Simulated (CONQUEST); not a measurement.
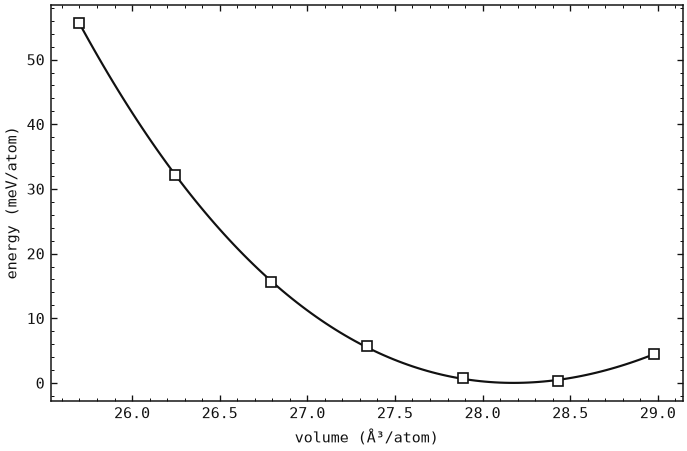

The plot gives the computed energy against volume for LaP, space group Fm-3m (No. 225).

Starting cell:
```
La P
1.0
     4.26032    0.00000    0.00000
     0.00000    4.26032    0.00000
     0.00000    0.00000    6.02500
La P
2 2
Direct
  0.00000 0.00000 0.00000
  0.50000 0.50000 0.50000
  0.00000 0.00000 0.50000
  0.50000 0.50000 0.00000
```

Computed with CONQUEST 1.3: DFT in numerical atomic orbitals with pseudopotentials, no spin polarisation; energies at scaled volumes of the given cell, shape and fractions fixed, counted from the fit's minimum, third-order Birch-Murnaghan fit. Level: PBE.

```json
{"setting": "k mesh", "value": "6×6×5"}
{"setting": "occupations", "value": "Fermi–Dirac"}
{"setting": "smearing width", "value": "0.05 eV"}
{"setting": "potentials", "value": "PseudoDojo NC PBE"}
{"setting": "program settings", "value": "basis DZP, grid points 40,40,60"}
```

This calculation gives: equilibrium volume 28.18 Å³/atom and bulk modulus 66.4 GPa.

Now P is replaced by Te on all its sites, which gives LaTe in the same structure. The second calculation uses k mesh 6×6×4. What happens?

The equilibrium volume rises from 28.18 to 35.25 Å³/atom (+25 %) and the bulk modulus falls from 66.4 to 48.2 GPa (−27 %).

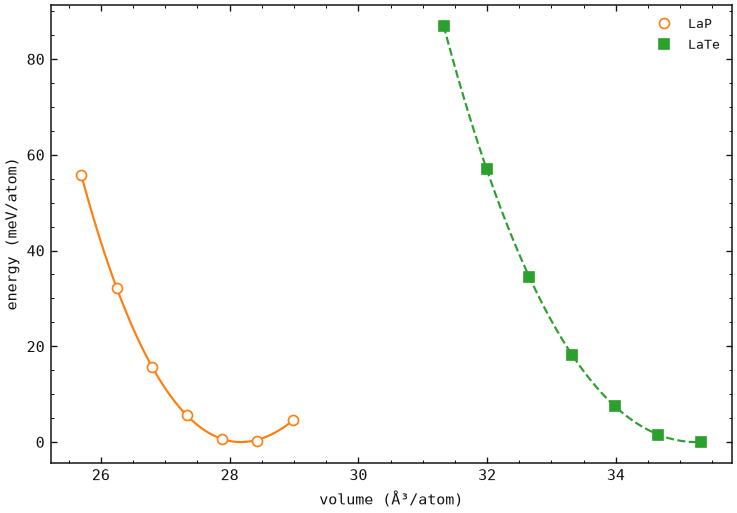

The two results together.

For LaTe, limits of the calculation: the fit and the printed pressures don't fully agree, or the minimum lies near the end of the range.

V0 and the bulk modulus come from third-order Birch–Murnaghan fits.

Of two timed runs behind this (PBE equation of state), the shorter took 4.5 min of wall time and the longer 6.8 min, on one thread of AMD EPYC 9R45 (Zen 5) or Intel Xeon 6975P-C (Granite Rapids). The hosts were shared, so the times are rough.
